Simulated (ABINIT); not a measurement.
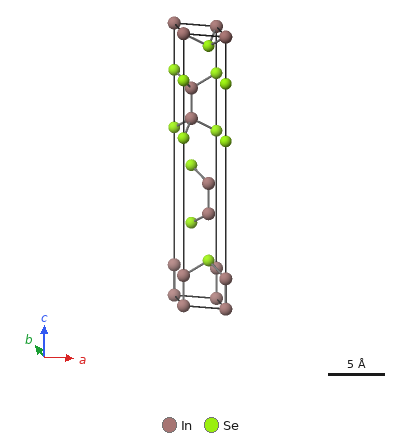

The input geometry (ball-and-stick view of the cell 3 times as large as that of the calculation, set on its symmetry axes, seen slightly off an axis). An atom can appear more than once, as a periodic image. Near neighbours in the periodic cell (some may lie outside the picture): In has 1 In at 2.82 Å and 3 Se at 2.63 to 2.64 Å; Se has 3 In at 2.63 to 2.64 Å.

## InSe: band-structure run (part 1 of 3)

InSe (R3m, 4 atoms in the cell), computed with Kohn-Sham DFT of a periodic cell, LDA-Teter, JTH PAW LDA v2.0, no spin polarisation (ABINIT 10.8.3).

The structure derives from an entry of the Crystallography Open Database.

Input:
```
# Datasets: ground state, then fixed potential
ndtset 2

# Pseudopotentials
pp_dirpath "./"
pseudos "In.LDA_PW-JTH.xml, Se.LDA_PW-JTH.xml"

# Structure
acell 3*1.0 Angstrom
rprim
     2.0000000000     1.1547005384     8.4400000000
    -2.0000000000     1.1547005384     8.4400000000
     0.0000000000    -2.3094010768     8.4400000000
ntypat 2
znucl 49 34
natom 4
typat 1 1 2 2
xred
     0.8886000000     0.8886000000     0.8886000000
     0.0000000000     0.0000000000     0.0000000000
     0.1719000000     0.1719000000     0.1719000000
     0.3835000000     0.3835000000     0.3835000000

# Plane-wave basis
ecut 22.0
pawecutdg 44.0

# Exchange and correlation
ixc 1

# Bands and occupations
occopt 3
tsmear 0.05 eV

# SCF cycle
nstep 100

# Output
iomode 3
prtwf 0
prteig 0
prtebands 0
enunit 1
prtden1 1

# Dataset 1
kptopt1 1
ngkpt1 8 8 8
nshiftk1 1
shiftk1 0.0 0.0 0.0
nband1 23
tolvrs1 1.0e-9

# Dataset 2: bands along G-L-B1
iscf2 -2
getden2 1
nband2 29
nbdbuf2 4
tolwfr2 1.0e-11
kptopt2 -2
ndivsm2 8
prteig2 1
prtvol2 -3
kptbounds2
     0.0000000000     0.0000000000     0.0000000000
     0.5000000000     0.0000000000     0.0000000000
     0.5000000000     0.1791451724    -0.1791451724
```

Launched with:
```bash
abinit run.abi > log 2>&1
```

Output:
```
.Version 10.8.3 of ABINIT
 DATASET    1 : space group R3 m (#160); Bravais hR (rhombohedral)
================================================================================
 Values of the parameters that define the memory need for DATASET  1.
     intxc =       0    ionmov =       0      iscf =      17    lmnmax =      18
     lnmax =       6     mgfft =      72  mpssoang =       3    mqgrid =    3001
     natom =       4  nloc_mem =       2    nspden =       1   nspinor =       1
    nsppol =       1      nsym =       6    n1xccc =       1    ntypat =       2
    occopt =       3   xclevel =       1
       mpw =        3910          nfft =      373248          nkpt =          65
 PAW method is used; the additional fine FFT grid is defined by:
   mgfftf=       100    nfftf =   1000000
================================================================================
================================================================================

 DATASET    2 : space group R3 m (#160); Bravais hR (rhombohedral)
================================================================================
 Values of the parameters that define the memory need for DATASET  2.
     intxc =       0    ionmov =       0      iscf =      -2    lmnmax =      18
     lnmax =       6     mgfft =      72  mpssoang =       3    mqgrid =    3001
     natom =       4  nloc_mem =       2    nspden =       1   nspinor =       1
    nsppol =       1      nsym =       6    n1xccc =       1    ntypat =       2
    occopt =       3   xclevel =       1
       mpw =        3906          nfft =      373248          nkpt =          22
 PAW method is used; the additional fine FFT grid is defined by:
   mgfftf=       100    nfftf =   1000000
================================================================================
================================================================================

--------------------------------------------------------------------------------
------------- Echo of variables that govern the present computation ------------
--------------------------------------------------------------------------------
 -outvars: echo values of preprocessed input variables --------
            acell      1.8897261259E+00  1.8897261259E+00  1.8897261259E+00 Bohr
              amu      1.14820000E+02  7.89600000E+01
             ecut      2.20000000E+01 Hartree
           enunit           1
           getden1          0
           getden2          1
             iscf1         17
             iscf2         -2
           jdtset        1    2
           kptopt1          1
           kptopt2         -2
         kptrlatt        8    0    0      0    8    0      0    0    8
          kptrlen1     6.04712360E+01
          kptrlen2     3.00000000E+01
            natom           4
            nband1         23
            nband2         29
           nbdbuf1          0
           nbdbuf2          4
           ndtset           2
           ndivsm1          0
           ndivsm2          8
            ngfft          72      72      72
          ngfftdg         100     100     100
             nkpt1         65
             nkpt2         22
            nstep         100
             nsym           6
           ntypat           2
           occopt           3
        pawecutdg      4.40000000E+01 Hartree
        prtebands           0
           prteig1          0
           prteig2          1
           prtvol1          0
           prtvol2         -3
            prtwf           0
            rprim      2.0000000000E+00  1.1547005384E+00  8.4400000000E+00
                      -2.0000000000E+00  1.1547005384E+00  8.4400000000E+00
                       0.0000000000E+00 -2.3094010768E+00  8.4400000000E+00
           shiftk1     0.00000000E+00  0.00000000E+00  0.00000000E+00
           shiftk2     5.00000000E-01  5.00000000E-01  5.00000000E-01
          spgroup         160
           tolvrs1     1.00000000E-09
           tolvrs2     0.00000000E+00
           tolwfr1     0.00000000E+00
           tolwfr2     1.00000000E-11
           tsmear      1.83746611E-03 Hartree
            typat      1  1  2  2
           useylm           1
           xangst      8.2916335778E-18  6.4182739701E-17  2.2499352000E+01
                       0.0000000000E+00  0.0000000000E+00  0.0000000000E+00
                       1.5668506658E-18 -9.1985284553E-18  4.3525080000E+00
                       1.9547978799E-17  5.8114263906E-17  9.7102200000E+00
            xcart      1.5668916598E-17  1.2128780004E-16  4.2517613290E+01
                       0.0000000000E+00  0.0000000000E+00  0.0000000000E+00
                       2.9609186386E-18 -1.7382699542E-17  8.2250480808E+00
                       3.6940326246E-17  1.0982004279E-16  1.8349656422E+01
             xred      8.8860000000E-01  8.8860000000E-01  8.8860000000E-01
                       0.0000000000E+00  0.0000000000E+00  0.0000000000E+00
                       1.7190000000E-01  1.7190000000E-01  1.7190000000E-01
                       3.8350000000E-01  3.8350000000E-01  3.8350000000E-01
            znucl       49.00000   34.00000

================================================================================

 chkinp: Checking input parameters for consistency, jdtset=   1.

 chkinp: Checking input parameters for consistency, jdtset=   2.

================================================================================
== DATASET  1 ==================================================================

--- !DatasetInfo
iteration_state: {dtset: 1, }
dimensions: {natom: 4, nkpt: 65, mband: 23, nsppol: 1, nspinor: 1, nspden: 1, mpw: 3910, }
cutoff_energies: {ecut:  22.0, pawecutdg:  44.0, }
electrons: {nelect:   3.80000000E+01, charge:   0.00000000E+00, occopt:   3.00000000E+00, tsmear:   1.83746611E-03, }
meta: {optdriver: 0, ionmov: 0, optcell: 0, iscf: 17, paral_kgb: 0, }
...

 Exchange-correlation functional for the present dataset will be:
  LDA: new Teter (4/93) with spin-polarized option - ixc=1
  S. Goedecker, M. Teter, J. Huetter, PRB 54, 1703 (1996)

 Real(R)+Recip(G) space primitive vectors, cartesian coordinates (Bohr,Bohr^-1):
 R(1)=  3.7794523  2.1820678 15.9492885  G(1)=  0.1322943  0.0763802  0.0208996
 R(2)= -3.7794523  2.1820678 15.9492885  G(2)= -0.1322943  0.0763802  0.0208996
 R(3)=  0.0000000 -4.3641355 15.9492885  G(3)=  0.0000000 -0.1527603  0.0208996
 Unit cell volume ucvol=  7.8920470E+02 bohr^3
 Angles (23,13,12)=  2.64251818E+01  2.64251818E+01  2.64251818E+01 degrees

 Coarse grid specifications (used for wave-functions):

 getcut: wavevector=  0.0000  0.0000  0.0000  ngfft=  72  72  72
         ecut(hartree)=     22.000   => boxcut(ratio)=   2.06254

 Fine grid specifications (used for densities):

 getcut: wavevector=  0.0000  0.0000  0.0000  ngfft= 100 100 100
         ecut(hartree)=     44.000   => boxcut(ratio)=   2.02544

--- Pseudopotential description ------------------------------------------------
- pspini: atom type   1  psp file is ./In.LDA_PW-JTH.xml
 Pseudopotential format is: paw10
 basis_size (lnmax)=  6 (lmn_size= 18), orbitals=   0   0   1   1   2   2
 Spheres core radius: rc_sph= 2.50644782
 Shapefunction is BESSEL type: shapef(r,l)=aa(1,l)*jl(q(1,l)*r)+aa(2,l)*jl(q(2,l)*r)
 Radius for shape functions =  1.40569481
 Compensation charge density is not taken into account in XC energy/potential

- pspini: atom type   2  psp file is ./Se.LDA_PW-JTH.xml
 Pseudopotential format is: paw10
 basis_size (lnmax)=  4 (lmn_size=  8), orbitals=   0   0   1   1
 Spheres core radius: rc_sph= 2.21132333
 Shapefunction is BESSEL type: shapef(r,l)=aa(1,l)*jl(q(1,l)*r)+aa(2,l)*jl(q(2,l)*r)
 Radius for shape functions =  2.00656599
 Compensation charge density is not taken into account in XC energy/potential

   4.22381822E+03                                ecore*ucvol(ha*bohr**3)
--------------------------------------------------------------------------------

================================================================================

--- !BeginCycle
iteration_state: {dtset: 1, }
solver: {iscf: 17, nstep: 100, nline: 4, wfoptalg: 10, }
tolerances: {tolvrs: 1.00E-09, }
...

     iter   Etot(hartree)      deltaE(h)  residm     nres2
 ETOT  1  -135.64003823343    -1.356E+02 1.716E-01 1.926E+01
 ETOT  2  -135.77286849054    -1.328E-01 1.822E-02 6.095E+00
 ETOT  3  -135.77120315334     1.665E-03 7.253E-03 1.209E+00
 ETOT  4  -135.77072024524     4.829E-04 1.564E-03 4.808E-02
 ETOT  5  -135.77071989478     3.505E-07 1.180E-03 2.825E-03
 ETOT  6  -135.77071921082     6.840E-07 5.291E-04 5.313E-04
 ETOT  7  -135.77071921818    -7.356E-09 4.955E-04 6.371E-05
 ETOT  8  -135.77071920768     1.050E-08 4.047E-04 6.836E-06
 ETOT  9  -135.77071920244     5.232E-09 2.750E-04 1.563E-06
 ETOT 10  -135.77071920052     1.927E-09 2.607E-04 3.497E-07
 ETOT 11  -135.77071920000     5.116E-10 1.371E-04 6.769E-08
 ETOT 12  -135.77071919988     1.215E-10 1.565E-04 9.173E-09
 ETOT 13  -135.77071919988     3.126E-13 9.124E-05 1.696E-09
 ETOT 14  -135.77071919988     2.586E-12 5.942E-05 4.373E-10

 At SCF step   14       nres2   =  4.37E-10 < tolvrs=  1.00E-09 =>converged.

 Cartesian components of stress tensor (hartree/bohr^3)
  sigma(1 1)=  3.62271025E-05  sigma(3 2)=  0.00000000E+00
  sigma(2 2)=  3.62271023E-05  sigma(3 1)=  0.00000000E+00
  sigma(3 3)=  7.71278913E-05  sigma(2 1)=  0.00000000E+00

--- !ResultsGS
iteration_state: {dtset: 1, }
comment   : Summary of ground state results
lattice_vectors:
- [  3.7794523,   2.1820678,  15.9492885, ]
- [ -3.7794523,   2.1820678,  15.9492885, ]
- [  0.0000000,  -4.3641356,  15.9492885, ]
lattice_lengths: [  16.53558,   16.53558,   16.53558, ]
lattice_angles: [ 26.425,  26.425,  26.425, ] # degrees, (23, 13, 12)
lattice_volume:   7.8920470E+02
convergence: {deltae:  2.586E-12, res2:  4.373E-10, residm:  5.942E-05, diffor: null, }
etotal    :  -1.35770719E+02
entropy   :   0.00000000E+00
fermie    :   7.68178713E-02
cartesian_stress_tensor: # hartree/bohr^3
- [  3.62271025E-05,   0.00000000E+00,   0.00000000E+00, ]
- [  0.00000000E+00,   3.62271023E-05,   0.00000000E+00, ]
- [  0.00000000E+00,   0.00000000E+00,   7.71278913E-05, ]
pressure_GPa:  -1.4670E+00
xred      :
- [  8.8860E-01,   8.8860E-01,   8.8860E-01, In]
- [  0.0000E+00,   0.0000E+00,   0.0000E+00, In]
- [  1.7190E-01,   1.7190E-01,   1.7190E-01, Se]
- [  3.8350E-01,   3.8350E-01,   3.8350E-01, Se]
cartesian_forces: # hartree/bohr
- [  8.68931345E-20,   6.78189454E-20,   4.74762056E-03, ]
- [ -1.49858548E-18,  -1.21988566E-18,  -4.49229638E-03, ]
- [  6.42791190E-19,   6.08897710E-19,   9.14211474E-04, ]
- [  7.68901152E-19,   5.43169003E-19,  -1.16953566E-03, ]
force_length_stats: {min:   9.14211474E-04, max:   4.74762056E-03, mean:   2.83091602E-03, }
...

 Integrated electronic density in atomic spheres:
 ------------------------------------------------
 Atom  Sphere_radius  Integrated_density
    1        2.50645         11.20110298
    2        2.50645         11.20243257
    3        2.21132          3.94305511
    4        2.21132          3.93899608

================================================================================

 ----iterations are completed or convergence reached----

 Mean square residual over all n,k,spin=   14.438E-08; max=  59.417E-06
 reduced coordinates (array xred) for    4 atoms
       0.888600000000      0.888600000000      0.888600000000
       0.000000000000      0.000000000000      0.000000000000
       0.171900000000      0.171900000000      0.171900000000
       0.383500000000      0.383500000000      0.383500000000
 rms dE/dt=  5.3454E-02; max dE/dt=  7.2244E-02; dE/dt below (all hartree)
    1      -0.075126133805     -0.075126133805     -0.075126133805
    2       0.072243967142      0.072243967142      0.072243967142
    3      -0.013985986357     -0.013985986357     -0.013985986357
    4       0.019248297767      0.019248297767      0.019248297767

 cartesian coordinates (angstrom) at end:
    1      0.00000000000000     0.00000000000000    22.49935199999999
    2      0.00000000000000     0.00000000000000     0.00000000000000
    3      0.00000000000000    -0.00000000000000     4.35250800000000
    4      0.00000000000000     0.00000000000000     9.71022000000000

 cartesian forces (hartree/bohr) at end:
    1      0.00000000000000     0.00000000000000     0.00474762055868
    2     -0.00000000000000    -0.00000000000000    -0.00449229637694
    3      0.00000000000000     0.00000000000000     0.00091421147353
    4      0.00000000000000     0.00000000000000    -0.00116953565526
 frms,max,avg= 1.9348605E-03 4.7476206E-03   0.000E+00  0.000E+00 -3.731E-05 h/b

 cartesian forces (eV/Angstrom) at end:
    1      0.00000000000000     0.00000000000000     0.24413246488576
    2     -0.00000000000000    -0.00000000000000    -0.23100316757537
    3      0.00000000000000     0.00000000000000     0.04701064411136
    4      0.00000000000000     0.00000000000000    -0.06013994142174
 frms,max,avg= 9.9494530E-02 2.4413246E-01   0.000E+00  0.000E+00 -1.918E-03 e/A
 length scales=  1.889726125908  1.889726125908  1.889726125908 bohr
              =  1.000000000000  1.000000000000  1.000000000000 angstroms
 Fermi (or HOMO) energy (eV) =   2.09032   Average Vxc (eV)=  -9.40406
 Eigenvalues (   eV  ) for nkpt=  65  k points:
 kpt#   1, nband= 23, wtk=  0.00195, kpt=  0.0000  0.0000  0.0000 (reduced coord)
 -12.74592  -12.57018  -12.57018  -12.49575  -12.49575  -12.47278  -12.47278  -12.31766
 -12.30645  -12.30645  -11.65202  -11.24015   -4.40061   -1.55412    0.39478    0.67439
   0.67439    0.76719    0.76719    3.52023    3.88185    6.28917    6.28917
 prteigrs : prtvol=0 or 1, do not print more k-points.

--- !EnergyTerms
iteration_state     : {dtset: 1, }
comment             : Components of total free energy in Hartree
kinetic             :  3.48367595708998E+01
hartree             :  5.42172601616458E+01
xc                  : -2.75484547389499E+01
Ewald energy        : -8.73891580694603E+01
psp_core            :  5.35199323612240E+00
local_psp           : -1.44266068309123E+02
PAW spherical_terms :  2.90269567052649E+01
internal            : -1.35770711443600E+02
'-kT*entropy'       : -7.86692517136994E-06
total_energy        : -1.35770719310526E+02
total_energy_eV     : -3.69450948405338E+03
...

--- !EnergyTermsDC
iteration_state     : {dtset: 1, }
comment             : '"Double-counting" decomposition of free energy'
band_energy         : -1.14166520608693E+01
Ewald energy        : -8.73891580694603E+01
psp_core            :  5.35199323612240E+00
xc_dc               : -6.50136863574449E+01
PAW spherical_terms :  2.26967919186972E+01
internal            : -1.35770711332955E+02
'-kT*entropy'       : -7.86692517136994E-06
total_energy_dc     : -1.35770719199880E+02
total_energy_dc_eV  : -3.69450948104257E+03
...
```
